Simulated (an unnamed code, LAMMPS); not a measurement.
# Local environments in glassy 58ZnO-42GeO2 (mol %) (104 atoms)

Density of this cell: 4.57 g/cm³. The cell holds 104 atoms: 25 Zn, 18 Ge and 61 O. Its edges and angles: a = 11.250 Å, b = 11.250 Å, c = 11.250 Å, α = 90.0°, β = 90.0°, γ = 90.0°. 104 atoms (25 Zn, 18 Ge, 61 O) placed at random at 4.35 g/cm³, melted at 4000 K for 10 ps at fixed volume with the Morse and Coulomb pair potential with partial charges (Pedone, Malavasi, Menziani, Cormack and Segre, J. Phys. Chem. B 110, 11780 (2006)). Quenched from 4000 K to 300 K at 200 K/ps and fixed volume, held 10 ps at zero pressure.

Computed with the unnamed code: Kohn-Sham DFT, PBE, PAW (set soft_2), plane waves; cutoff 420 eV, Γ point, gaussian smearing of 0.025 eV. Geometry: the geometry as built.

The whole cell was solved; only parts of it are printed.

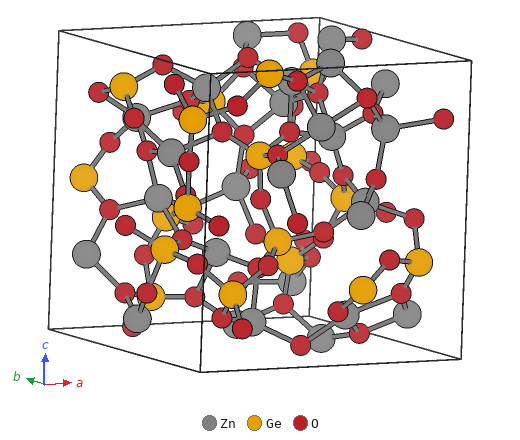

The whole cell (zinc grey, germanium orange, oxygen red). Some periodic images of atoms are drawn too.

A closer look about O46, which has 4 bonded neighbours where the commonest count for O is 3: 46 atoms, nearest first, numbered in the order of the input, with positions taken from that point.

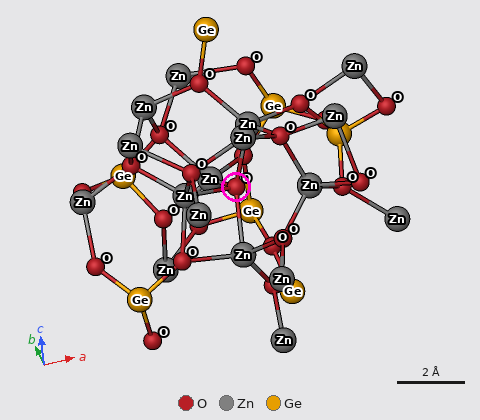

The atoms of the table, within 5.2 Å (arrows a, b, c point along x, y, z); some may hide others; the central atom is ringed.

| atom | x | y | z | distance (Å) | bonds | Löwdin charge (e) | Fx | Fy | Fz (eV/Å) |
| --- | --- | --- | --- | --- | --- | --- | --- | --- | --- |
| O46 | 0.00 | 0.00 | 0.00 | 0.00 | 4 | -1.21 | -0.39 | 0.08 | 0.66 |
| Zn12 | -0.45 | 1.73 | -0.60 | 1.89 | 4 | 1.47 | 0.81 | -0.60 | -0.35 |
| Zn11 | 0.61 | 0.18 | 1.95 | 2.05 | 4 | 1.47 | 0.54 | 0.78 | -0.45 |
| Zn23 | -1.72 | -0.97 | 0.65 | 2.08 | 4 | 1.43 | 0.53 | -0.45 | -0.66 |
| Zn14 | -0.30 | -1.62 | -1.39 | 2.16 | 4 | 1.47 | 0.31 | 0.49 | -0.58 |
| Zn3 | 1.95 | -1.60 | 0.49 | 2.57 | 4 | 1.47 | 0.38 | -0.28 | -0.85 |
| O102 | 0.75 | -2.80 | -0.40 | 2.93 | 3 | -1.25 | 0.22 | -0.14 | 0.10 |
| O60 | -2.17 | -1.71 | -1.12 | 2.98 | 3 | -1.03 | 1.69 | 0.06 | 1.01 |
| O44 | 1.25 | -1.53 | 2.36 | 3.08 | 4 | -1.25 | -0.67 | -0.77 | 0.56 |
| O98 | 2.40 | 1.00 | 1.78 | 3.16 | 3 | -1.01 | -0.43 | 0.17 | 0.79 |
| O94 | 3.16 | -0.31 | -0.55 | 3.22 | 3 | -0.95 | -0.46 | -0.68 | -0.66 |
| O71 | 0.59 | -1.05 | -2.99 | 3.22 | 3 | -0.97 | -0.23 | -1.85 | 0.42 |
| O103 | -1.63 | 2.78 | 0.64 | 3.29 | 4 | -1.03 | 0.69 | 0.37 | 2.58 |
| O95 | -1.95 | 2.00 | -1.79 | 3.32 | 3 | -1.00 | 0.51 | -0.54 | -1.44 |
| O58 | -0.57 | 1.04 | 3.18 | 3.39 | 3 | -1.00 | -1.18 | -0.56 | -2.73 |
| O104 | -3.08 | 0.01 | 1.47 | 3.41 | 4 | -1.25 | -0.23 | 1.26 | 0.80 |
| O78 | -1.68 | -2.23 | 2.14 | 3.52 | 4 | -1.23 | 0.30 | -0.15 | 0.13 |
| O80 | 0.92 | 3.35 | -1.01 | 3.62 | 3 | -0.83 | -1.31 | -0.89 | -0.98 |
| Zn18 | -2.21 | 1.63 | 2.39 | 3.64 | 4 | 1.46 | -1.00 | -0.04 | -0.65 |
| Ge40 | 3.49 | 1.10 | 0.42 | 3.68 | 4 | 1.45 | -1.97 | -1.83 | -0.34 |
| O96 | 1.17 | 1.66 | -3.29 | 3.87 | 2 | -0.79 | 0.39 | -1.54 | 0.31 |
| Ge38 | -2.85 | 2.98 | -0.63 | 4.16 | 4 | 1.50 | 0.79 | 0.47 | -1.10 |
| Ge35 | 1.35 | 0.06 | -4.01 | 4.23 | 4 | 1.60 | 0.33 | 0.65 | -0.72 |
| Zn13 | -0.07 | -2.69 | 3.27 | 4.24 | 4 | 1.42 | -0.02 | -0.55 | 0.14 |
| O81 | 3.41 | 2.78 | -0.03 | 4.40 | 3 | -0.81 | 0.61 | 2.31 | -0.67 |
| Ge29 | 0.93 | 3.27 | -2.90 | 4.47 | 4 | 1.57 | 0.87 | 1.12 | 1.07 |
| Ge37 | 2.10 | 4.00 | 0.09 | 4.52 | 4 | 1.57 | 1.09 | -0.43 | -0.68 |
| O90 | 3.24 | -3.03 | 1.12 | 4.58 | 3 | -0.95 | -0.32 | 1.03 | 1.07 |
| Zn15 | -3.26 | -1.28 | 2.95 | 4.58 | 4 | 1.45 | -0.77 | -0.89 | 0.37 |
| O68 | 1.42 | 4.05 | 1.62 | 4.59 | 3 | -0.99 | -1.18 | -0.29 | 1.50 |
| Ge32 | -3.66 | -2.09 | -1.90 | 4.63 | 4 | 1.58 | 0.88 | -0.62 | -1.56 |
| Zn2 | -4.61 | 0.38 | 0.34 | 4.64 | 4 | 1.50 | 0.17 | -0.49 | -0.32 |
| Zn20 | 0.27 | -4.59 | -0.70 | 4.65 | 4 | 1.47 | -0.06 | -0.10 | -0.22 |
| Zn21 | -0.58 | 4.35 | 1.57 | 4.66 | 4 | 1.47 | -0.40 | -0.40 | 0.32 |
| Zn8 | 2.83 | -2.31 | 3.12 | 4.81 | 4 | 1.50 | 0.89 | -0.17 | 0.17 |
| O52 | -4.27 | 2.16 | -0.40 | 4.81 | 3 | -0.97 | -3.23 | -0.55 | 0.73 |
| Zn4 | 0.35 | -3.16 | -3.67 | 4.85 | 4 | 1.46 | -1.02 | 0.71 | 0.26 |
| Zn5 | -1.99 | 2.40 | -3.79 | 4.91 | 4 | 1.48 | 0.54 | -0.30 | 0.65 |
| Zn7 | -1.94 | -4.13 | 1.81 | 4.91 | 4 | 1.46 | -0.52 | 0.41 | 1.37 |
| O73 | -4.69 | -1.02 | -1.11 | 4.92 | 3 | -0.98 | -2.75 | 1.47 | 0.73 |
| Ge28 | -0.09 | 1.43 | 4.73 | 4.94 | 4 | 1.56 | 2.20 | 0.57 | 2.97 |
| Zn24 | 4.65 | -0.60 | -1.88 | 5.05 | 4 | 1.47 | 0.16 | 0.23 | 0.10 |
| Zn19 | 4.09 | 0.52 | 2.98 | 5.09 | 4 | 1.49 | -0.15 | 0.24 | 0.42 |
| O45 | -0.59 | 3.81 | -3.37 | 5.12 | 3 | -0.98 | -1.45 | 0.18 | -0.63 |
| O62 | 4.96 | 0.78 | 1.22 | 5.17 | 3 | -0.99 | 2.28 | -0.14 | 0.74 |
| O53 | -3.36 | -1.77 | -3.60 | 5.23 | 2 | -0.79 | -1.24 | 1.25 | 1.00 |

The column of bonds counts only the pairs O-Zn within 2.48 Å, O-Ge within 2.17 Å; other neighbours, such as metal atoms beside each other in a compound, aren't counted, and periodic images can show an atom twice.

Local excerpt of 22 atoms (numbers count through the whole input) about O70, which bears the longest force; x, y, z are measured from there.

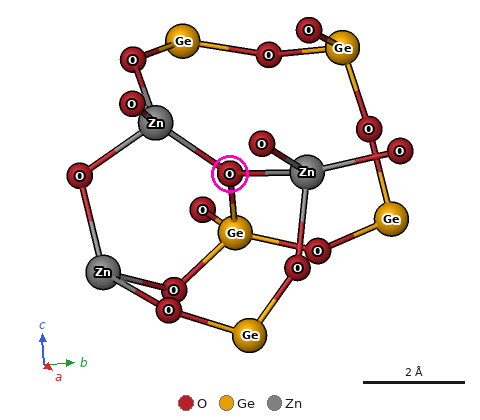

The atoms of the table, within 3.9 Å (arrows a, b, c point along x, y, z); some may hide others; the central atom is ringed.

| atom | x | y | z | distance (Å) | bonds | Löwdin charge (e) | Fx | Fy | Fz (eV/Å) |
| --- | --- | --- | --- | --- | --- | --- | --- | --- | --- |
| O70 | 0.00 | 0.00 | 0.00 | 0.00 | 3 | -0.99 | 2.83 | 0.56 | 4.24 |
| Ge41 | -0.95 | 0.21 | -1.32 | 1.64 | 4 | 1.60 | -1.93 | -1.30 | -1.63 |
| Zn16 | 0.24 | -1.50 | 1.14 | 1.90 | 4 | 1.51 | 1.10 | -0.07 | 0.02 |
| Zn1 | 1.60 | 1.29 | 0.16 | 2.07 | 4 | 1.48 | -0.27 | -0.34 | -1.19 |
| O63 | -0.72 | 1.82 | -1.76 | 2.63 | 2 | -0.76 | 1.48 | 0.21 | -1.87 |
| O48 | -0.57 | -1.13 | -2.35 | 2.67 | 3 | -0.98 | 0.61 | -1.31 | -1.45 |
| O84 | -2.64 | -0.16 | -1.07 | 2.85 | 2 | -0.78 | -0.32 | 1.25 | 0.12 |
| O50 | 2.16 | 0.94 | -1.66 | 2.88 | 2 | -0.95 | -0.11 | 1.22 | 1.44 |
| O65 | -0.15 | -3.00 | 0.12 | 3.01 | 3 | -1.21 | 0.35 | -1.48 | -1.58 |
| O81 | -1.51 | -1.62 | 2.18 | 3.11 | 3 | -0.81 | 0.61 | 2.31 | -0.67 |
| O76 | -0.16 | 1.72 | 2.75 | 3.25 | 2 | -0.79 | 0.62 | -1.41 | -0.82 |
| Zn10 | 0.58 | -2.72 | -1.74 | 3.28 | 4 | 1.43 | -0.57 | 0.13 | 0.61 |
| O51 | 3.19 | 0.16 | 1.02 | 3.36 | 3 | -1.00 | -0.61 | 1.65 | -0.62 |
| O69 | -1.38 | 3.05 | 0.52 | 3.39 | 2 | -0.80 | 0.16 | 0.45 | -1.03 |
| O52 | 2.05 | -2.23 | 1.81 | 3.54 | 3 | -0.97 | -3.23 | -0.55 | 0.73 |
| O75 | -2.72 | 1.30 | 1.94 | 3.59 | 3 | -0.79 | -0.91 | -0.40 | -0.41 |
| Ge37 | -2.82 | -0.40 | 2.31 | 3.66 | 4 | 1.57 | 1.09 | -0.43 | -0.68 |
| Ge31 | -1.54 | 2.60 | 2.16 | 3.72 | 4 | 1.56 | 0.66 | 0.83 | -0.07 |
| Ge27 | -1.17 | 3.39 | -1.28 | 3.81 | 4 | 1.58 | 0.55 | -0.09 | 2.53 |
| O91 | 2.50 | -1.73 | -2.30 | 3.81 | 4 | -1.00 | 0.11 | -3.62 | 0.98 |
| Ge36 | 2.46 | -0.13 | -2.91 | 3.82 | 4 | 1.55 | -1.25 | 0.73 | 0.58 |
| O86 | 2.44 | 3.05 | 0.60 | 3.95 | 3 | -0.99 | -0.14 | -1.89 | 0.47 |

The column of bonds counts only the pairs O-Zn within 2.48 Å, O-Ge within 2.17 Å; other neighbours, such as metal atoms beside each other in a compound, aren't counted, and periodic images can show an atom twice.

The surroundings of O102, whose charge lies farthest from its element's mean, nearest first, numbered as they follow in the input and with coordinates relative to it.

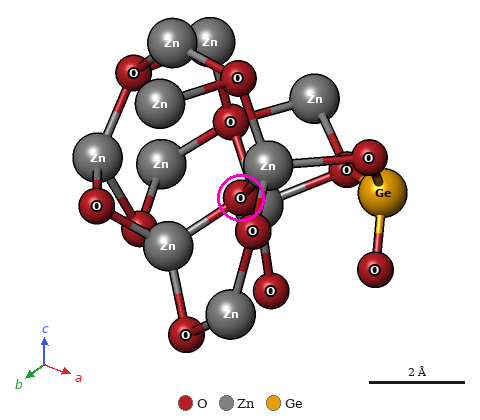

The atoms of the table, within 4.1 Å (arrows a, b, c point along x, y, z); some may hide others; the central atom is ringed.

| atom | x | y | z | distance (Å) | bonds | Löwdin charge (e) | Fx | Fy | Fz (eV/Å) |
| --- | --- | --- | --- | --- | --- | --- | --- | --- | --- |
| O102 | 0.00 | 0.00 | 0.00 | 0.00 | 3 | -1.25 | 0.22 | -0.14 | 0.10 |
| Zn14 | -1.05 | 1.18 | -0.99 | 1.86 | 4 | 1.47 | 0.31 | 0.49 | -0.58 |
| Zn20 | -0.48 | -1.78 | -0.30 | 1.87 | 4 | 1.47 | -0.06 | -0.10 | -0.22 |
| Zn3 | 1.20 | 1.21 | 0.89 | 1.92 | 4 | 1.47 | 0.38 | -0.28 | -0.85 |
| O90 | 2.49 | -0.23 | 1.52 | 2.92 | 3 | -0.95 | -0.32 | 1.03 | 1.07 |
| O46 | -0.75 | 2.80 | 0.40 | 2.93 | 4 | -1.21 | -0.39 | 0.08 | 0.66 |
| O85 | -0.88 | -1.91 | -2.17 | 3.02 | 3 | -1.20 | -0.51 | 0.40 | -0.28 |
| Ge31 | 2.63 | -1.45 | 0.34 | 3.02 | 4 | 1.56 | 0.66 | 0.83 | -0.07 |
| O44 | 0.50 | 1.27 | 2.76 | 3.08 | 4 | -1.25 | -0.67 | -0.77 | 0.56 |
| O75 | 1.45 | -2.75 | 0.12 | 3.11 | 3 | -0.79 | -0.91 | -0.40 | -0.41 |
| O71 | -0.16 | 1.76 | -2.59 | 3.14 | 3 | -0.97 | -0.23 | -1.85 | 0.42 |
| O60 | -2.93 | 1.10 | -0.73 | 3.21 | 3 | -1.03 | 1.69 | 0.06 | 1.01 |
| O69 | 2.79 | -1.00 | -1.30 | 3.23 | 2 | -0.80 | 0.16 | 0.45 | -1.03 |
| Zn23 | -2.47 | 1.84 | 1.05 | 3.25 | 4 | 1.43 | 0.53 | -0.45 | -0.66 |
| O55 | -1.77 | -2.54 | 1.02 | 3.26 | 4 | -1.23 | -0.11 | 0.79 | -1.19 |
| Zn4 | -0.40 | -0.35 | -3.27 | 3.32 | 4 | 1.46 | -1.02 | 0.71 | 0.26 |
| O94 | 2.40 | 2.49 | -0.15 | 3.47 | 3 | -0.95 | -0.46 | -0.68 | -0.66 |
| O78 | -2.43 | 0.57 | 2.53 | 3.56 | 4 | -1.23 | 0.30 | -0.15 | 0.13 |
| Zn7 | -2.69 | -1.33 | 2.21 | 3.72 | 4 | 1.46 | -0.52 | 0.41 | 1.37 |
| Zn13 | -0.82 | 0.11 | 3.67 | 3.76 | 4 | 1.42 | -0.02 | -0.55 | 0.14 |
| Zn11 | -0.14 | 2.98 | 2.35 | 3.80 | 4 | 1.47 | 0.54 | 0.78 | -0.45 |
| Zn9 | -3.48 | -2.16 | -0.05 | 4.10 | 4 | 1.43 | -0.05 | 0.21 | 0.15 |
| Zn8 | 2.08 | 0.49 | 3.52 | 4.12 | 4 | 1.50 | 0.89 | -0.17 | 0.17 |

The column of bonds counts only the pairs O-Zn within 2.48 Å, O-Ge within 2.17 Å; other neighbours, such as metal atoms beside each other in a compound, aren't counted, and periodic images can show an atom twice.

Local excerpt of 24 atoms (numbers count through the whole input) about O87, picked at random; x, y, z are measured from there.

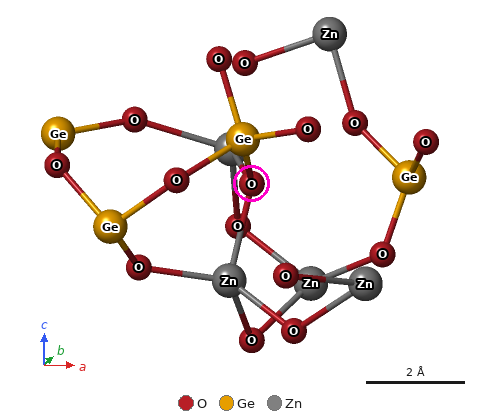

The atoms of the table, within 4.3 Å (arrows a, b, c point along x, y, z); some may hide others; the central atom is ringed.

| atom | x | y | z | distance (Å) | bonds | Löwdin charge (e) | Fx | Fy | Fz (eV/Å) |
| --- | --- | --- | --- | --- | --- | --- | --- | --- | --- |
| O87 | 0.00 | 0.00 | 0.00 | 0.00 | 3 | -0.98 | 0.42 | 2.60 | -1.16 |
| Ge34 | 0.09 | -1.24 | 1.16 | 1.70 | 4 | 1.55 | 0.45 | -3.26 | 0.94 |
| Zn6 | -0.82 | 1.71 | 0.38 | 1.93 | 4 | 1.44 | -0.03 | 0.58 | -0.17 |
| Zn15 | -0.39 | -0.37 | -1.97 | 2.04 | 4 | 1.45 | -0.77 | -0.89 | 0.37 |
| O49 | -1.02 | -2.48 | 0.49 | 2.72 | 2 | -0.78 | 0.54 | -0.93 | 0.40 |
| O97 | -2.13 | -1.10 | -1.63 | 2.90 | 2 | -0.99 | 0.33 | 2.09 | -1.58 |
| O53 | -0.49 | -0.86 | 2.74 | 2.91 | 2 | -0.79 | -1.24 | 1.25 | 1.00 |
| O47 | 1.63 | -1.96 | 1.57 | 2.99 | 2 | -0.97 | 0.46 | -0.36 | -0.62 |
| O57 | -2.70 | 1.05 | 1.03 | 3.08 | 3 | -0.97 | 0.79 | 1.54 | 0.73 |
| O78 | 1.19 | -1.32 | -2.78 | 3.30 | 4 | -1.23 | 0.30 | -0.15 | 0.13 |
| O99 | 1.52 | 2.84 | 0.81 | 3.32 | 2 | -0.98 | -2.89 | 0.74 | 0.65 |
| O54 | -0.96 | 2.93 | -1.47 | 3.41 | 3 | -0.97 | 3.21 | -3.06 | 0.38 |
| Ge30 | -2.43 | -2.37 | -0.56 | 3.44 | 4 | 1.56 | 1.77 | 1.37 | 0.69 |
| O58 | 2.30 | 1.95 | -1.74 | 3.48 | 3 | -1.00 | -1.18 | -0.56 | -2.73 |
| O104 | -0.21 | 0.92 | -3.44 | 3.57 | 4 | -1.25 | -0.23 | 1.26 | 0.80 |
| Ge28 | 2.77 | 2.34 | -0.18 | 3.63 | 4 | 1.56 | 2.20 | 0.57 | 2.97 |
| Zn18 | 0.66 | 2.53 | -2.52 | 3.63 | 4 | 1.46 | -1.00 | -0.04 | -0.65 |
| O79 | 3.42 | 1.07 | 0.82 | 3.68 | 2 | -0.80 | -0.43 | -1.86 | -1.21 |
| Zn13 | 2.80 | -1.78 | -1.64 | 3.70 | 4 | 1.42 | -0.02 | -0.55 | 0.14 |
| O88 | 1.50 | -3.44 | -1.22 | 3.95 | 3 | -0.98 | -0.16 | 1.94 | -0.86 |
| O91 | -0.96 | 3.57 | 1.82 | 4.12 | 4 | -1.00 | 0.11 | -3.62 | 0.98 |
| O66 | -3.68 | -1.81 | 0.57 | 4.14 | 2 | -0.76 | -1.27 | -0.63 | 1.28 |
| Ge42 | -4.07 | -0.03 | 0.88 | 4.16 | 4 | 1.53 | 0.56 | -1.58 | 0.00 |
| Zn5 | 0.88 | 3.31 | 2.55 | 4.27 | 4 | 1.48 | 0.54 | -0.30 | 0.65 |

The column of bonds counts only the pairs O-Zn within 2.48 Å, O-Ge within 2.17 Å; other neighbours, such as metal atoms beside each other in a compound, aren't counted, and periodic images can show an atom twice.

Neighbours are counted within 2.48 Å (O-Zn), 2.17 Å (O-Ge).

Length of the force by element and coordination:

| element | coordination | atoms | mean length of the force (eV/Å) | spread | least | most |
| --- | --- | --- | --- | --- | --- | --- |
| Ge | all | 18 | 2.32 | 0.905 | 1.02 | 4.18 |
| O | all | 61 | 1.97 | 0.911 | 0.281 | 5.13 |
| O | 2 | 18 | 1.96 | 0.655 | 0.851 | 3.18 |
| O | 3 | 36 | 2.03 | 0.970 | 0.281 | 5.13 |
| O | 4 | 7 | 1.67 | 1.09 | 0.359 | 3.75 |
| Zn | all | 25 | 0.851 | 0.344 | 0.247 | 1.53 |

Löwdin charges by element and coordination (they lack the spilled electrons, 0.061 e an atom on average):

| element | coordination | atoms | mean charge (e) | spread | least | most |
| --- | --- | --- | --- | --- | --- | --- |
| Ge | all | 18 | 1.56 | 0.0387 | 1.45 | 1.61 |
| O | all | 61 | -0.955 | 0.140 | -1.25 | -0.759 |
| O | 2 | 18 | -0.827 | 0.0795 | -0.991 | -0.759 |
| O | 3 | 36 | -0.976 | 0.101 | -1.25 | -0.793 |
| O | 4 | 7 | -1.17 | 0.102 | -1.25 | -0.996 |
| Zn | all | 25 | 1.47 | 0.0223 | 1.42 | 1.51 |

The quench rate of 200 K/ps is many orders above laboratory rates, so the cell is likely richer in defects and strain than a real sample. The force components of 1.2 eV/Å r.m.s. hold both thermal displacement and the mismatch between the potential that made the cell and DFT. The network of bonds at the start is that of the classical potential that made the cell, and needn't be the one that DFT or experiment would give. Only the Γ point is sampled, in a cell whose shortest periodic width is 11 Å. The Löwdin charges lack the electrons that the projection spills, 0.061 e an atom on average.

Measured cost: 38 s on 4 threads of Arm Neoverse V2, shared host (unnamed code, SCF and DOS, PBE, Zn25Ge18O61, 104 atoms, k-mesh 1×1×1, cutoff 420 eV).

[Hosts, paths, dates, database ids (printed as entryN), source tags and the programs' standing remarks are cut or masked in the printed files.]
